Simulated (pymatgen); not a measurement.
# AlGaN₂ with part of its Al replaced by Fe

AlGaN₂, tetragonal, space group P4̄m2 (No. 115); a = 3.141 Å and c = 4.424 Å (computed by DFT). Kinematic patterns for X-rays of 0.6199 Å, with 5 %, 20 % and 50 % of the Al atoms replaced at random by Fe. Each pattern is scaled to its strongest line.

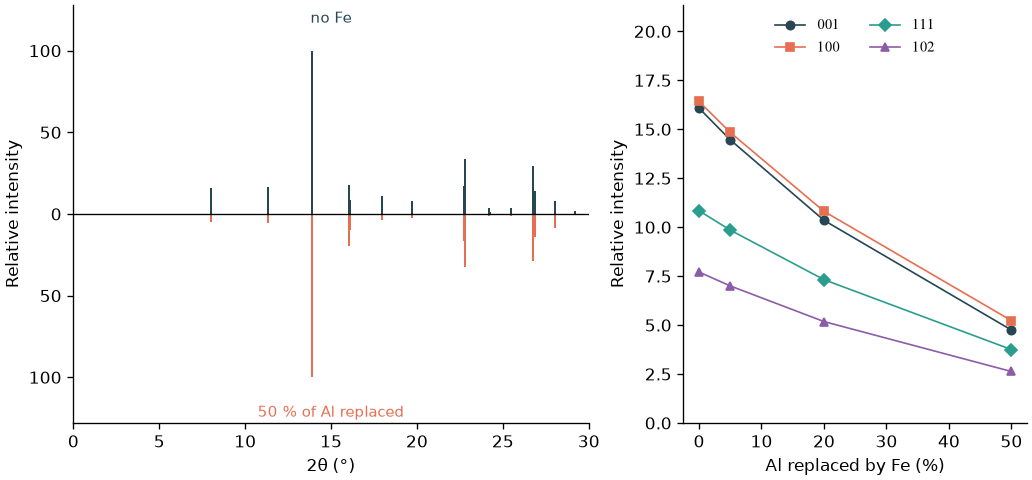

(001) at 8.04° changes most, from 16 % of the strongest line to 5 %. Fe has 26 electrons, Al 13, so the site scatters X-rays more strongly, and lines in which it adds to or cancels the other atoms grow or fade. The cell was kept fixed, so the lines stay where they are; in a real solid solution the lattice constants would change too and shift them. Whether AlGaN₂ takes this structure at room conditions isn't tested here.

What the underlying runs cost (pymatgen, X-ray powder pattern, AlGaN2): 3 runs, 1.5 to 1.6 s each, on 1 thread of Arm Neoverse V1, shared host.
